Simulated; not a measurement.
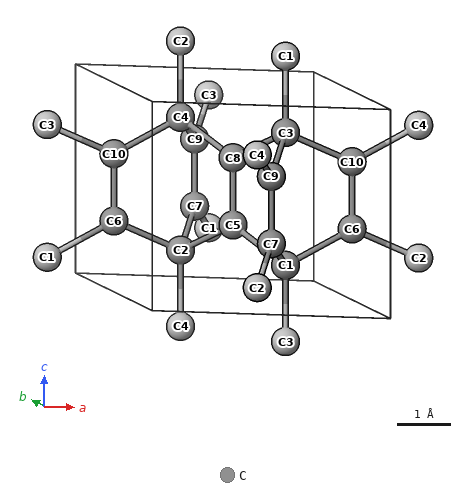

Fig. 1: The structure as given in the input (ball-and-stick view of the cell of the calculation, seen slightly off an axis; neighbours outside the cell are drawn fainter; atoms are numbered from 1 in the order of the input).

**C: geometry relaxation (part 1 of 2)**

C (10 atoms in the cell), computed with DFT, PBE, plane waves, PAW, no spin polarisation.

The structure derives from an entry of the Crystallography Open Database. Figures and captions count atoms from 1; the log counts them from 0 in places.

What the program printed:
```
The last accepted step is kept in [file] (removed where the run ends without a failure and the disk answers)
Engine: dft, x86_64-unknown-linux-gnu
Pseudopotentials: kind: paw
Pseudopotential: C, paw, valence charge 4, recommended cutoff 420 eV (normal), C.paw
Functional definition: PBE
  parameter kappa = 0.804
  parameter beta = 0.06672455060314922
  exchange = pbe_x(kappa = kappa, mu = beta*pi^2/3)
  correlation = pbe_c(beta = beta)
Crystal: 10 atoms, lattice volume = 76.939 Å³
Basis set: ecut = 549.6700021689576 eV, 2217 PW (Γ), exchange–correlation on 72×72×64 points (8 copies of the dense FFT grid, shifted against one another)
Bands: 30, of which v1, the nominal top of the filled ones, is band 20 counted from 1 (19 counted from 0)
Symmetry: 24 space group operations
Space group: P6/mmm (ITA 191), of the structure as read, at distance tolerance 4.3e-5 Å
k-points: 8 of 48
Non-local potential: C, projectors of the file, l = 0: 2, l = 1: 2, l = 2: 1
PAW form: soft (Blöchl's): semilocal exchange-correlation on the pseudo side does not see the compensation charge
PAW one-centre angular grid: C, 110 points (default); XC on 64 Gauss nodes
Initial density: superposition of atomic densities (neutral atoms: chi_scale 0, normalization atom), corrected by the library's trained network
Initial wavefunctions: pseudopotential atomic-orbital guess
Functional: x = pbe(κ = 0.804, μ = 0.2195149727645171), c = pbe(β = 0.06672455060314922)
SCF iter   1: F=—  HF=-2503.268295 eV  |F-HF|=—  |Δ(HF+E_count)|=         —  Δρ=2.24e-2  dr2=4.57e-1  ethr=1.77e-3  ⟨swp⟩=6.0  Hψ=1139  notcnv=0  defer=9
preconditioner: auto → Resta (q_TF=auto, 2.446 Å⁻¹)  ε∞=3.9  [insulator: Δε(μ)=0.278 eV  Ē_g=15.723 eV  σ=0.100 eV  W_gap=0.93  n_scr=20 (ndim 8)  ℏωp=26.8 eV  f_vac=0.095  D(μ)=0.31/eV (n_scr^D=0)  ε∞_Penn≈3.9]
SCF iter   2: F=—  HF=-2503.163754 eV  |F-HF|=—  |Δ(HF+E_count)|=   1.05e-1  Δρ=1.08e-2  dr2=7.98e-2  ethr=1.14e-3  ⟨swp⟩=2.4  Hψ=409  notcnv=0  defer=35
preconditioner: auto → LDOS  [insulator: Δε(μ)=0.118 eV  Ē_g=15.704 eV  σ=0.100 eV  W_gap=0.51  n_scr=20 (ndim 8)  ℏωp=26.8 eV  f_vac=0.105  D(μ)=1.47/eV (n_scr^D=8)  ε∞_Penn≈3.9  β→1.0]
SCF iter   3: F=—  HF=-2503.159801 eV  |F-HF|=—  |Δ(HF+E_count)|=   3.95e-3  Δρ=4.21e-3  dr2=1.59e-2  ethr=1.99e-4  ⟨swp⟩=2.6  Hψ=379  notcnv=0  defer=35
SCF iter   4: F=—  HF=-2503.156441 eV  |F-HF|=—  |Δ(HF+E_count)|=   3.36e-3  Δρ=5.13e-4  dr2=4.73e-4  ethr=3.97e-5  ⟨swp⟩=2.0  Hψ=365  notcnv=0  defer=35
SCF iter   5: F=—  HF=-2503.157080 eV  |F-HF|=—  |Δ(HF+E_count)|=   6.39e-4  Δρ=1.55e-4  dr2=2.46e-5  ethr=1.18e-6  ⟨swp⟩=2.0  Hψ=390  notcnv=0  defer=35
SCF iter   6: F=—  HF=-2503.157174 eV  |F-HF|=—  |Δ(HF+E_count)|=   9.38e-5  Δρ=5.17e-5  dr2=3.34e-6  ethr=6.14e-8  ⟨swp⟩=2.1  Hψ=390  notcnv=0  defer=35
SCF iter   7: F=-2503.157176 eV  HF=-2503.157176 eV  |F-HF|=1.71e-7  |Δ(HF+E_count)|=   1.65e-6  Δρ=7.91e-6  dr2=3.43e-8  ethr=2.50e-10  ⟨swp⟩=11.8  Hψ=1448  notcnv=0
SCF 1 converged in 7 iterations: F = -2503.157176 eV  dr2 = 3.43e-8
  greatest PAW one-centre occupation: 0.685 electrons in one spin orbital (limit 2), on the C atom at site 8 (counted from 0), in its partial waves of l = 0
relax step   1: F+E_penalty+E_count = -2503.15717569 eV  Δ(F+E_penalty+E_count) = +0.000e0 eV  max|allowed force component| = 3.457e-1 eV/Å  Δτ_max = 0.0000 Å  P = +28.488 GPa  Ω = 76.939 Å³  fix = [volume]  reactions: volume +28.488 GPa  (7 SCF iters, dr2 threshold 1.00e-7 eV, accepted)
Initial density: handed on by an earlier stage of this run
Initial wavefunctions: those handed on with the density
iter 1 solved again at ethr=6.28e-6 eV; its pass at ethr=3.10e-3 eV (dr2=2.51e-3 eV) is discarded
SCF iter   1: F=—  HF=-2503.164465 eV  |F-HF|=—  |Δ(HF+E_count)|=         —  Δρ=1.70e-3  dr2=2.58e-3  ethr=6.28e-6  ⟨swp⟩=2.5  Hψ=1087  notcnv=0
preconditioner: auto → LDOS  [metal: Δε(μ)=0.075 eV  Ē_g=15.684 eV  σ=0.100 eV  W_gap=0.38  n_scr=20 (ndim 8)  ℏωp=26.8 eV  f_vac=0.122  D(μ)=2.30/eV (n_scr^D=20)  β→1.0]
SCF iter   2: F=—  HF=-2503.163992 eV  |F-HF|=—  |Δ(HF+E_count)|=   4.73e-4  Δρ=1.14e-3  dr2=1.48e-3  ethr=6.28e-6  ⟨swp⟩=2.1  Hψ=407  notcnv=0
SCF iter   3: F=—  HF=-2503.163598 eV  |F-HF|=—  |Δ(HF+E_count)|=   3.94e-4  Δρ=1.74e-4  dr2=3.42e-5  ethr=3.70e-6  ⟨swp⟩=2.2  Hψ=394  notcnv=0
SCF iter   4: F=—  HF=-2503.163646 eV  |F-HF|=—  |Δ(HF+E_count)|=   4.77e-5  Δρ=4.78e-5  dr2=2.91e-6  ethr=8.55e-8  ⟨swp⟩=2.1  Hψ=367  notcnv=0
SCF iter   5: F=-2503.163647 eV  HF=-2503.163647 eV  |F-HF|=1.23e-7  |Δ(HF+E_count)|=   1.43e-6  Δρ=1.80e-5  dr2=2.60e-7  ethr=2.50e-9  ⟨swp⟩=8.4  Hψ=1219  notcnv=0
SCF 2 converged in 5 iterations: F = -2503.163647 eV  dr2 = 2.60e-7
  greatest PAW one-centre occupation: 0.685 electrons in one spin orbital (limit 2), on the C atom at site 9 (counted from 0), in its partial waves of l = 0
relax step   2: F+E_penalty+E_count = -2503.16364742 eV  Δ(F+E_penalty+E_count) = -6.472e-3 eV  max|allowed force component| = 1.724e-1 eV/Å  Δτ_max = 0.0018 Å  P = +27.637 GPa  Ω = 76.939 Å³  fix = [volume]  reactions: volume +27.637 GPa  (5 SCF iters, dr2 threshold 1.00e-6 eV, accepted)
iter 1 solved again at ethr=2.53e-6 eV; its pass at ethr=3.10e-3 eV (dr2=1.01e-3 eV) is discarded
SCF iter   1: F=—  HF=-2503.164832 eV  |F-HF|=—  |Δ(HF+E_count)|=         —  Δρ=1.02e-3  dr2=9.67e-4  ethr=2.53e-6  ⟨swp⟩=1.1  Hψ=914  notcnv=0
preconditioner: auto → LDOS  [insulator: Δε(μ)=0.566 eV  Ē_g=15.680 eV  σ=0.100 eV  W_gap=0.56  n_scr=20 (ndim 8)  ℏωp=26.8 eV  f_vac=0.122  D(μ)=2.34/eV (n_scr^D=20)  ε∞_Penn≈3.9  β→1.0]
SCF iter   2: F=—  HF=-2503.164730 eV  |F-HF|=—  |Δ(HF+E_count)|=   1.01e-4  Δρ=7.38e-4  dr2=6.33e-4  ethr=2.42e-6  ⟨swp⟩=2.4  Hψ=428  notcnv=0
SCF iter   3: F=—  HF=-2503.164554 eV  |F-HF|=—  |Δ(HF+E_count)|=   1.76e-4  Δρ=1.02e-4  dr2=1.05e-5  ethr=1.58e-6  ⟨swp⟩=2.1  Hψ=378  notcnv=0
SCF iter   4: F=—  HF=-2503.164554 eV  |F-HF|=—  |Δ(HF+E_count)|=   1.94e-7  Δρ=2.78e-5  dr2=1.00e-6  ethr=2.62e-8  ⟨swp⟩=2.1  Hψ=371  notcnv=0
SCF iter   5: F=-2503.164555 eV  HF=-2503.164554 eV  |F-HF|=7.89e-8  |Δ(HF+E_count)|=   6.44e-7  Δρ=1.14e-5  dr2=1.07e-7  ethr=2.50e-9  ⟨swp⟩=7.0  Hψ=1162  notcnv=0
SCF 3 converged in 5 iterations: F = -2503.164555 eV  dr2 = 1.07e-7
  greatest PAW one-centre occupation: 0.684 electrons in one spin orbital (limit 2), on the C atom at site 9 (counted from 0), in its partial waves of l = 0
relax step   3: F+E_penalty+E_count = -2503.16455452 eV  Δ(F+E_penalty+E_count) = -9.071e-4 eV  max|allowed force component| = 2.546e-2 eV/Å  Δτ_max = 0.0013 Å  P = +27.238 GPa  Ω = 76.939 Å³  fix = [volume]  reactions: volume +27.238 GPa  (5 SCF iters, dr2 threshold 1.00e-6 eV, accepted)
iter 1 solved again at ethr=4.82e-9 eV; its pass at ethr=3.10e-3 eV (dr2=1.93e-6 eV) is discarded
SCF iter   1: F=—  HF=-2503.164521 eV  |F-HF|=—  |Δ(HF+E_count)|=         —  Δρ=6.42e-5  dr2=2.00e-6  ethr=4.82e-9  ⟨swp⟩=2.0  Hψ=1019  notcnv=0
preconditioner: auto → LDOS  [insulator: Δε(μ)=0.566 eV  Ē_g=15.684 eV  σ=0.100 eV  W_gap=0.51  n_scr=20 (ndim 8)  ℏωp=26.8 eV  f_vac=0.122  D(μ)=2.33/eV (n_scr^D=20)  ε∞_Penn≈3.9  β→1.0]
SCF iter   2: F=—  HF=-2503.164569 eV  |F-HF|=—  |Δ(HF+E_count)|=   4.82e-5  Δρ=2.86e-5  dr2=1.02e-6  ethr=4.82e-9  ⟨swp⟩=2.0  Hψ=383  notcnv=0
SCF iter   3: F=-2503.164569 eV  HF=-2503.164569 eV  |F-HF|=1.21e-9  |Δ(HF+E_count)|=   3.46e-7  Δρ=6.39e-6  dr2=3.16e-8  ethr=1.01e-10  ⟨swp⟩=4.5  Hψ=1094  notcnv=0
SCF 4 converged in 3 iterations: F = -2503.164569 eV  dr2 = 3.16e-8
  greatest PAW one-centre occupation: 0.684 electrons in one spin orbital (limit 2), on the C atom at site 8 (counted from 0), in its partial waves of l = 0
relax step   4: F+E_penalty+E_count = -2503.16456868 eV  Δ(F+E_penalty+E_count) = -1.416e-5 eV  max|allowed force component| = 5.933e-3 eV/Å  Δτ_max = 0.0002 Å  P = +27.239 GPa  Ω = 76.939 Å³  energy of the carried Pulay correction = -7.390e-18 eV  fix = [volume]  reactions: volume +27.239 GPa  (3 SCF iters, dr2 threshold 4.05e-8 eV, accepted)
iter 1 solved again at ethr=5.93e-10 eV; its pass at ethr=3.10e-3 eV (dr2=2.37e-7 eV) is discarded
SCF iter   1: F=—  HF=-2503.164521 eV  |F-HF|=—  |Δ(HF+E_count)|=         —  Δρ=2.04e-5  dr2=2.21e-7  ethr=5.93e-10  ⟨swp⟩=2.1  Hψ=1071  notcnv=0
SCF iter   2: F=—  HF=-2503.164570 eV  |F-HF|=—  |Δ(HF+E_count)|=   4.84e-5  Δρ=1.20e-5  dr2=1.76e-7  ethr=5.53e-10  ⟨swp⟩=2.1  Hψ=393  notcnv=0
SCF iter   3: F=—  HF=-2503.164570 eV  |F-HF|=—  |Δ(HF+E_count)|=   5.59e-8  Δρ=1.97e-6  dr2=2.23e-9  ethr=4.40e-10  ⟨swp⟩=2.1  Hψ=373  notcnv=0
SCF iter   4: F=-2503.164570 eV  HF=-2503.164570 eV  |F-HF|=4.67e-10  |Δ(HF+E_count)|=   2.06e-9  Δρ=5.62e-7  dr2=3.30e-10  ethr=5.50e-12  ⟨swp⟩=4.2  Hψ=743  notcnv=0
SCF 5 converged in 4 iterations: F = -2503.164570 eV  dr2 = 3.30e-10
relax step   5: F+E_penalty+E_count = -2503.16456966 eV  Δ(F+E_penalty+E_count) = -9.817e-7 eV  max|allowed force component| = 2.618e-4 eV/Å  Δτ_max = 0.0001 Å  P = +27.242 GPa  Ω = 76.939 Å³  energy of the carried Pulay correction = +4.927e-18 eV  fix = [volume]  reactions: volume +27.242 GPa  (4 SCF iters, dr2 threshold 2.20e-9 eV, accepted)
Initial wavefunctions: pseudopotential atomic-orbital guess (no wavefunctions were taken with the density)
iter 1 solved again at ethr=1.36e-7 eV; its pass at ethr=3.10e-3 eV (dr2=5.42e-5 eV) is discarded
SCF iter   1: F=—  HF=-2503.164537 eV  |F-HF|=—  |Δ(HF+E_count)|=         —  Δρ=8.49e-6  dr2=4.50e-9  ethr=1.36e-7  ⟨swp⟩=3.2  Hψ=1847  notcnv=0
eigensolver tolerance schedule: the retry pair's looser diagonalisation over-reported the residual by 12058.55 of it (diagonalisation noise at 1.12 of the residual, at the tolerance the schedule requests for it); recorded, not acted on — ethr = c·dr2/N_el stays at c = 1.0e-1
SCF iter   2: F=—  HF=-2503.164586 eV  |F-HF|=—  |Δ(HF+E_count)|=   4.91e-5  Δρ=9.84e-7  dr2=3.76e-10  ethr=1.00e-12  ⟨swp⟩=7.4  Hψ=1393  notcnv=0
SCF iter   3: F=-2503.164586 eV  HF=-2503.164586 eV  |F-HF|=3.05e-11  |Δ(HF+E_count)|=  3.25e-10  Δρ=2.90e-7  dr2=8.34e-11  ethr=1.00e-12  ⟨swp⟩=3.0  Hψ=923  notcnv=0
SCF 6 converged in 3 iterations: F = -2503.164586 eV  dr2 = 8.34e-11
relax step   6: F+E_penalty+E_count = -2503.16458646 eV  Δ(F+E_penalty+E_count) = -1.680e-5 eV  max|allowed force component| = 2.258e-4 eV/Å  Δτ_max = 0.0000 Å  P = +27.242 GPa  Ω = 76.939 Å³  fix = [volume]  reactions: volume +27.242 GPa  stress off target by 8.56e-3 GPa on what of the cell is left free  SCF on the basis re-selected at this cell (its energy is not comparable with the rows above)  (3 SCF iters)
```

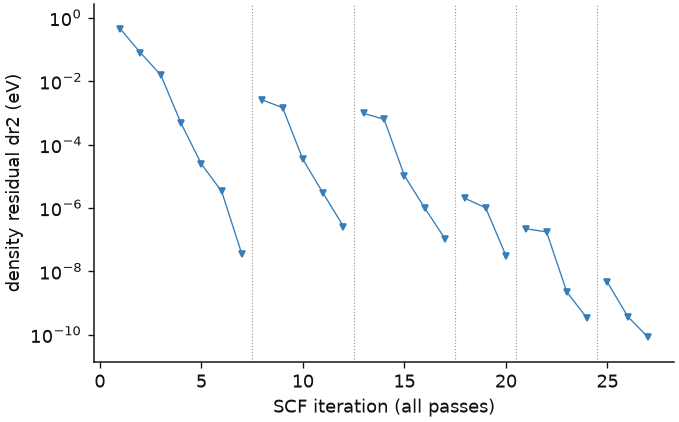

Fig. 2: Convergence of the self-consistent field: density residual dr2 against the SCF iteration. The dotted lines part the SCF passes of the relaxation: geometry steps, rejected trials and re-solves on a re-selected basis. The 6 passes take 3 to 7 iterations each, 27 in all.

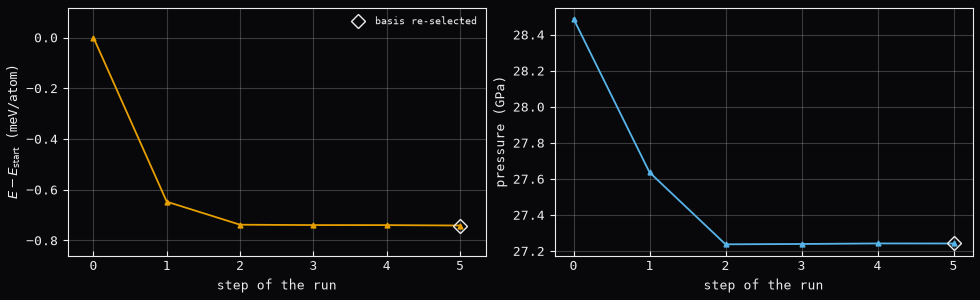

Fig. 3: Progress of the relaxation, step by step (the first geometry is step 0 here and step 1 in the log). The energy falls by 0.7 meV per atom in 4 geometry steps. The largest force component goes from 0.35 to 0.00023 eV/Å. The pressure goes from 28.49 to 27.24 GPa. The atoms keep their places relative to the cell (all moves are under 0.005 Å). Distances before and after: C5–C8 1.310 → 1.319 Å. The space group stays P6/mmm (No. 191). A last SCF at the same geometry on a re-selected plane-wave basis shifts the energy by next to nothing (0.0 meV per atom). (Atoms are counted from 1 in the order of the input.)

```
basis re-selected at this cell: Δ(F+E_penalty+E_count) = -1.680e-5 eV, ΔP = -0.000 GPa vs the last step (what re-selecting the basis moved, of the pressure what is left beyond the Pulay correction that the steps carried, after the strain that the cell walked since its last selection, with what the two solves' SCF thresholds leave and, on support functions, any second-order correction that the steps lacked; it is no measure of the basis error at this ecutwfc). This SCF's stress stands 8.56e-3 GPa from its target on what of the cell is left free (relax.cell.stress_tol is 1.00e-1 GPa) and its largest allowed force component is 2.26e-4 eV/Å (relax.f_tol is 5.00e-3 eV/Å): within both
SCF converged after 3 iterations
Free energy (F): -2503.164586 eV
Harris-Foulkes:  -2503.164586 eV  (|F-HF|=3.05e-11)
Internal energy: -2503.152932 eV  (E = F + TS)
E sigma→0 (E₀):  -2503.158759 eV
Entropy (-TS):   -0.011654 eV (-1.165 meV/atom)
Fermi energy:    9.565254 eV
```

Run time: the run behind this (10 atoms in its input) took 8.6 s of wall time on 2 threads of Intel Xeon at 2.7 GHz, with a peak memory of 0.38 GiB. Command: `dft run input.yaml --threads 2 --pin off --max-ram 5120MiB --backend cpu --events-out ev --progress --plain --runs-dir out`. The host was shared, so the time is rough. The program was a development build.
